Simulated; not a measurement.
# Band structure of PbI₂

PbI₂, trigonal, space group P3̄m1 (No. 164); a = 4.557 Å and c = 6.960 Å. These bands were computed with PBE (a plane-wave cutoff of 420 eV and 6 × 6 × 4 k-points). Dots are the computed points. Zero is the top of the valence band.

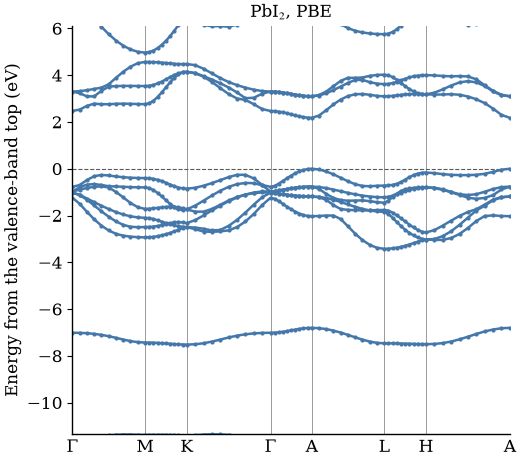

**Where on the path is the highest filled state?** At A.

**Where is the bottom of the conduction band?** At A.

**Is the gap on this path direct, and how large is it?** Direct, 2.18 eV.

Gaps from PBE tend to fall short of measured ones, often by a third or more. Spin–orbit coupling is left out; with Pb and I in the crystal it would split and shift some of these bands, gaps included.

Measured cost: 19 s on 1 × NVIDIA H100 80GB HBM3 (shared by up to 6 runs) with 3 threads of AMD EPYC 7R13 (Zen 3), shared host (SCF and bands, PBE, PbI2, 3 atoms, k-mesh 6×6×4, cutoff 420 eV).
